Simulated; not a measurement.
# How the atoms of ScF₃ vibrate

ScF₃ in the cubic space group Pm3̄m; a = 3.973 Å. Drawn are two of the zone-centre modes. The arrows give direction and relative size of each atom's displacement. Modes computed with LDA by linear response on a 2 × 2 × 2 mesh of wavevectors (a plane-wave cutoff of 420 eV and 6 × 6 × 6 k-points), at the computed lattice constants.

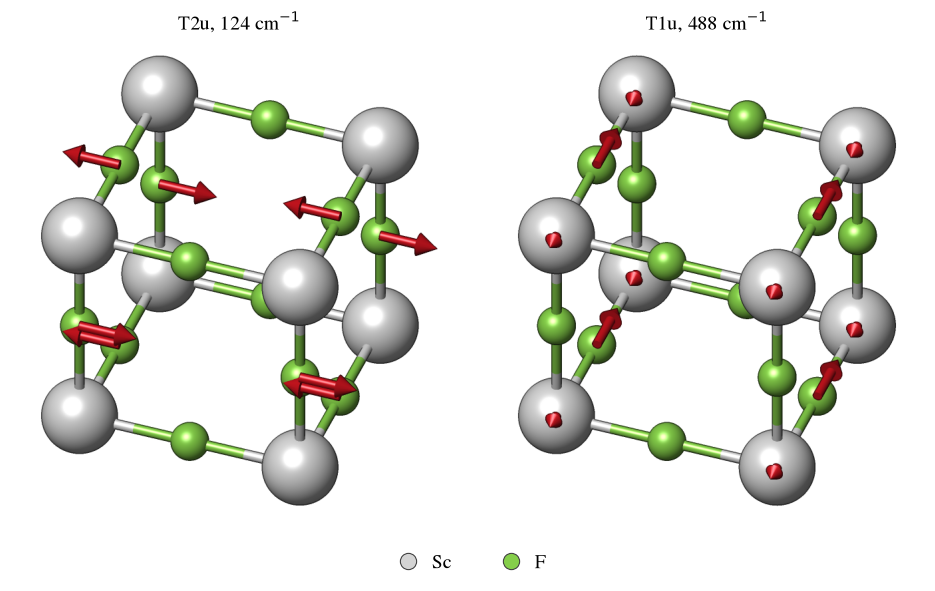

The T2u mode at 124 cm⁻¹ is threefold, so the motion can also point elsewhere; in it only F atoms move. It absorbs no infrared light. The T1u mode at 488 cm⁻¹ is threefold, so the motion can also point elsewhere; in it F has 80 % of the kinetic energy. It absorbs infrared light. The electric field that a polar vibration sets up near the zone centre splits off a longitudinal mode at a higher frequency, which isn't drawn here.

Away from the zone centre this structure has imaginary frequencies with LDA, so it isn't stable at this level.

Measured cost: 28 s on 4 threads of Intel Xeon Platinum 8559C (Emerald Rapids), shared host (DFPT phonons, LDA, ScF3, 4 atoms, k-mesh 6×6×6, cutoff 420 eV, q-mesh 2×2×2).
